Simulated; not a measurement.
# Dielectric function of GaP

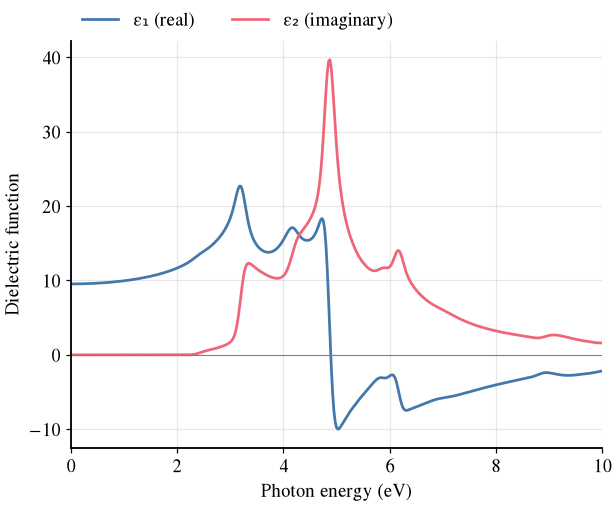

GaP in the cubic space group F4̄3m, a = 5.451 Å. The response was computed with r²SCAN, from independent transitions between the bands, on a mesh of 10 × 10 × 10 k-points with the bands interpolated in between, with Gaussian lines of 0.17 eV full width.

The curve of ε₁ starts from ε∞ = 9.53, which gives a refractive index of 3.09 for light well below the gap. ε₂ is largest at 4.9 eV, where it reaches 39.7, with a further clear peak at 6.2 eV. ε₁ turns negative at 4.9 eV. The smallest vertical gap is 2.37 eV; what little ε₂ shows below it comes from the line width.

The attraction between electron and hole is left out; it would move strength to lower energies. Local fields are left out too. The smallest gap of all, 1.84 eV, is indirect; the weak absorption that sets in there needs phonons and is missing here. r²SCAN as a rule gives too small gaps, so direct absorption probably starts at a higher energy in the real crystal.

Cost of the run (SCF, optical response and bands, r2SCAN, GaP, 2 atoms, k-mesh 7×7×7, cutoff 500 eV, dense mesh 10×10×10): 34 s of wall time on 4 threads of Intel Xeon at 2.50GHz (Skylake/Cascade Lake), shared host.
